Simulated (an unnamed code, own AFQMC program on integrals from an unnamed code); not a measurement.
# ZrCH3 (doublet): AFQMC on the coupled-cluster ladder at distance Zr1–C2 = 1.709 Å, def2-SVP, part 2 of 2

unnamed code, Gaussian basis, and an in-house AFQMC program on its integrals; all values are calculated; def2-SVP, frozen cores. Earlier steps stand in the parts before.

## 12. CCSDT(Q) on UHF

Input file in.yaml:

```yaml
crystal:
  periodic: [false, false, false]
  atoms:
    - {symbol: Zr, position_ang: [0.000000, 0.000301, 0.252444]}
    - {symbol: C, position_ang: [0.000000, 0.002652, -1.456555]}
    - {symbol: H, position_ang: [-0.000116, -1.051719, -1.771388]}
    - {symbol: H, position_ang: [0.893681, 0.496351, -1.859838]}
    - {symbol: H, position_ang: [-0.893571, 0.496548, -1.859838]}
basis:
  gaussian: {orbitals: def2-SVP}
magnetization: {spin_polarized: true, initial_magnetization: 1}
correlation: {method: ccsdt_q, electrons: outside_noble_gas}
```

Launch:

```bash
> dft run in.yaml --threads 1 --pin off --events-out ev --progress --plain --max-ram 24576MiB --backend cuda --devices 0, --max-vram 18GiB
```

Standard output, cut to the lines that bear on the results:

```text
Functional definition: HF
  name "HF"
  cite "Fock, Z. Phys. 61, 126 (1930) doi:10.1007/BF01340294"
  parent pbe
[...]
1137 factors; integrals over basis functions are off by at most 1.6e-7 eV
[...]
mean field -2337.27596313 eV, -85.8933073825 hartree, gradient 3.4e-6 eV, S^2 1.191643; 31 other end points of the search recorded, 0 dependent functions left out
determinant -2337.27596313 eV, -85.8933073825 hartree, with singles and doubles -2343.86725884 eV, -86.1355330322 hartree
determinant -2337.27457196 eV, -85.8932562578 hartree, with singles and doubles -2343.86533549 eV, -86.1354623503 hartree
determinant -2337.25080707 eV, -85.8923829142 hartree, with singles and doubles -2343.88532173 eV, -86.1361968311 hartree
determinant -2337.25036444 eV, -85.8923666480 hartree, with singles and doubles -2343.88733950 eV, -86.1362709827 hartree
[...]
determinant -2337.27457196 eV, -85.8932562578 hartree, with singles and doubles -2343.89635028 eV, -86.1366021227 hartree
determinant -2337.25080707 eV, -85.8923829142 hartree, with singles and doubles -2343.90538139 eV, -86.1369340099 hartree
determinant -2337.25036444 eV, -85.8923666480 hartree, with singles and doubles -2343.90722044 eV, -86.1370015936 hartree
[...]
5 core orbitals not correlated: weight in the atoms' cores, before any rotation towards them, 0.968 or more for the frozen orbitals, at most 0.019 for the correlated occupied ones
reference -2337.25036444 eV, -85.8923666480 hartree; 6, 5 occupied and 49, 50 virtual orbitals, 1137 factors
second order -5.85551205 eV of doubles, -0.00000000 eV of singles
cycle   1  -6.25584903 eV  change   -4.0e-1 eV  update   1.0e-1
[...]
cycle  33  -6.94545100 eV  change   -6.3e-7 eV  update   1.1e-6
perturbative correction -0.01671951 eV, -0.0006144306 hartree
Total energy: -2344.21253495 eV, -86.1482216953 hartree
```

It took 45 s on 1 × NVIDIA H100 80GB HBM3 with 1 thread of AMD EPYC 7R13 (Zen 3), shared host; peak host memory 1.6 GiB.

From the report: ⟨S²⟩ of the determinant 1.070 (pure doublet: 0.75); correlation -6.9622 eV; T1 0.070; largest double amplitude 0.12.

## 13. Phaseless AFQMC, CISD trial on UHF

It reads the integrals that the CCSD(T) run on this determinant wrote.

Launch:

```bash
> afqmc ham --method phaseless --trial cisd --walkers 4000 --populations 20 --least-time 60 --time-step 0.005 --steps-per-block 50 --equilibration-blocks 40 --max-blocks 4000 --target-error 0.0002 --factor-cut 1e-05 --start spin_pure --seed 2485 --release-times 0.24,0.5,1,1.5 --release-step 0.02 --release-every 3 --taylor-order 6
```

Standard output:

```text
orbitals 55  electrons 6 5  factors 490 of 633
reference energy -85.89236593 Eh
CCSD correlation -0.24463460 Eh in 22 cycles, weight of the determinant in the CISD state 0.7817
energy of the start -86.112208 Eh
 block  time / (1/Eh)  mean weight  energy / Eh
     1     0.250  1.0000  -86.122190
     2     0.500  1.0004  -86.130492
     3     0.750  1.0003  -86.135608
     4     1.000  0.9998  -86.138280
     5     1.250  1.0001  -86.140113
     6     1.500  1.0000  -86.141608
     7     1.750  1.0000  -86.142083
     8     2.000  1.0003  -86.143512
     9     2.250  1.0003  -86.143705
    10     2.500  0.9999  -86.143982
    11     2.750  0.9998  -86.144931
    13     3.250  1.0002  -86.145683
    15     3.750  1.0002  -86.145177
    17     4.250  0.9997  -86.147188
    19     4.750  1.0000  -86.146303
    21     5.250  0.9999  -86.146625
    23     5.750  1.0000  -86.145222
    25     6.250  0.9998  -86.147054
    27     6.750  1.0002  -86.146359
    29     7.250  0.9999  -86.148200
    31     7.750  1.0001  -86.147381
    33     8.250  0.9999  -86.147143
    35     8.750  1.0003  -86.147808
    37     9.250  1.0002  -86.146909
    39     9.750  1.0001  -86.146052
    41    10.250  1.0002  -86.146025
    43    10.750  1.0003  -86.147575
    45    11.250  0.9999  -86.147293
    47    11.750  0.9999  -86.148061
    49    12.250  1.0000  -86.147674
    51    12.750  0.9998  -86.148792
    53    13.250  1.0001  -86.148674
    55    13.750  0.9999  -86.147474
    57    14.250  1.0001  -86.149162
    59    14.750  1.0002  -86.146966
    61    15.250  1.0000  -86.146764
    63    15.750  1.0002  -86.147786
    65    16.250  0.9998  -86.148615
    67    16.750  1.0003  -86.146466
    69    17.250  1.0000  -86.146713
    71    17.750  0.9999  -86.147327
    73    18.250  1.0003  -86.148331
    75    18.750  0.9998  -86.148580
    77    19.250  0.9997  -86.147383
    79    19.750  1.0005  -86.147428
    81    20.250  0.9998  -86.147358
    83    20.750  1.0001  -86.147416
    85    21.250  1.0001  -86.147397
    87    21.750  1.0001  -86.147800
    89    22.250  1.0003  -86.147000
    91    22.750  1.0001  -86.148155
    93    23.250  0.9999  -86.148424
    95    23.750  0.9997  -86.147208
    97    24.250  1.0002  -86.147213
    99    24.750  1.0001  -86.149502
error from the spread of 20 populations
released: time / (1/Eh)  energy / Eh  error  mean overlap
  0.24  -86.147543  0.000146  0.9978
  0.50  -86.147820  0.000140  0.9948
  1.00  -86.147856  0.000211  0.9947
  1.50  -86.147742  0.000214  0.9950
energy -86.147603 +/- 0.000177 Eh
```

Energy -2344.1957 ± 0.0048 eV. Caveats: constraint bias not in the error.

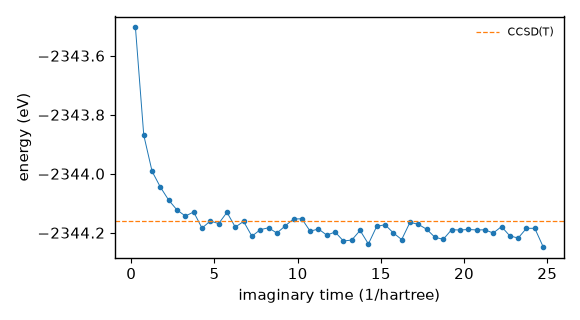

Block energies along the walk.

## 14. All levels side by side

On the ROHF determinant, counted from CCSDT(Q) (a yardstick, not exact):

| level | energy (eV) | from CCSDT(Q) (kcal/mol) | statistical error (kcal/mol) |
| --- | --- | --- | --- |
| HF | -2337.1184 | +162.83 |  |
| MP2 | -2343.1824 | +22.99 |  |
| CCSD | -2343.8739 | +7.04 |  |
| CCSD(T) | -2344.1314 | +1.11 |  |
| CCSDT(Q) | -2344.1794 | 0.00 |  |
| Phaseless AFQMC, CISD trial, step 0.005, 4000 walkers | -2344.1533 | +0.60 | 0.12 |

On the UHF determinant, counted from CCSDT(Q) (a yardstick, not exact):

| level | energy (eV) | from CCSDT(Q) (kcal/mol) | statistical error (kcal/mol) |
| --- | --- | --- | --- |
| HF | -2337.2503 | +160.55 |  |
| MP2 | -2343.1058 | +25.52 |  |
| CCSD | -2343.9072 | +7.04 |  |
| CCSD(T) | -2344.1617 | +1.17 |  |
| CCSDT(Q) | -2344.2125 | 0.00 |  |
| Phaseless AFQMC, CISD trial, step 0.005, 4000 walkers | -2344.1957 | +0.39 | 0.11 |

The functionals' totals stand on their own zeros and serve differences with other points: PBE -2357.884 eV; r2SCAN -2358.982 eV; PBE0 -2357.464 eV; B3LYP -2359.703 eV; wB97M-V -2355.951 eV; B2PLYP -2353.202 eV.

## 15. What came out

The summary covers parts 1 to 2.

```
                                         quantity                  value
                    CCSD(T) on ROHF from CCSDT(Q)         +1.11 kcal/mol
Phaseless AFQMC, CISD trial on ROHF from CCSDT(Q)  +0.60 ± 0.12 kcal/mol
                     CCSD(T) on UHF from CCSDT(Q)         +1.17 kcal/mol
 Phaseless AFQMC, CISD trial on UHF from CCSDT(Q)  +0.39 ± 0.11 kcal/mol
```

What this shows: On ROHF the phaseless walk with the CISD trial lies +0.60 kcal/mol from CCSDT(Q), 5 times its error bar. On UHF the phaseless walk with the CISD trial lies +0.39 kcal/mol from CCSDT(Q), 3 times its error bar. Error bars are statistical and leave out the constraint, the time step and what remains of the start. Zr carries a core potential, and spin-orbit coupling is left out.
